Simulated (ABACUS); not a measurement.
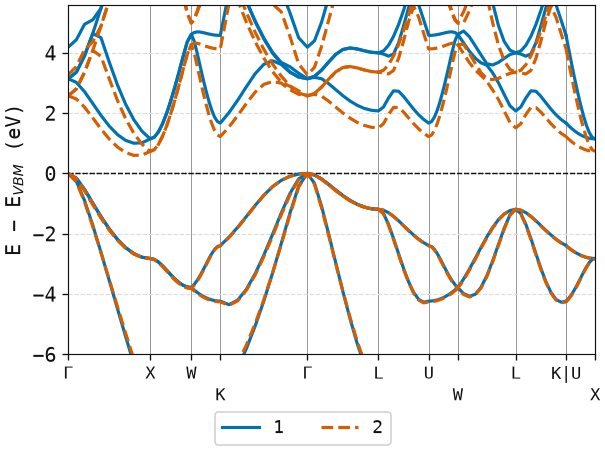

Band structures of diamond-type Si, space group Fd-3m (No. 227), 2 atoms in the primitive cell (cubic a = 5.444 Å), by two methods on the same cell. Each is counted from its own valence-band top.

Which curve is which? The methods: PW91, M06-L.

1 is M06-L; 2 is PW91. M06-L gives a gap of 1.00 eV along the path and PW91 gives a gap of 0.60 eV along the path.

Settings. M06-L: SG15 ONCV 1.2 PBE, no spin polarisation, no spin-orbit coupling, 939 eV cutoff, Fermi-Dirac smearing of 0.05 eV (ABACUS 3.10.1). PW91: unnamed-code NC PBE, no spin polarisation, no spin-orbit coupling, 490 eV cutoff, Fermi-Dirac smearing of 0.05 eV (ABACUS 3.10.1).

The density is read from an earlier self-consistent run, whose mesh may be coarse. The potentials were made for another functional. LDA, GGA and most meta-GGA functionals understate gaps.

Of two timed runs behind this (inputs of 2 atoms), the shorter took 2.2 s of wall time and the longer 21 s, on 4 MPI ranks of Intel Xeon Platinum 8488C (Sapphire Rapids). Launch command: `OMP_NUM_THREADS=1 mpirun -np 4 abacus > log`. The hosts were shared with other jobs, which can slow a run.
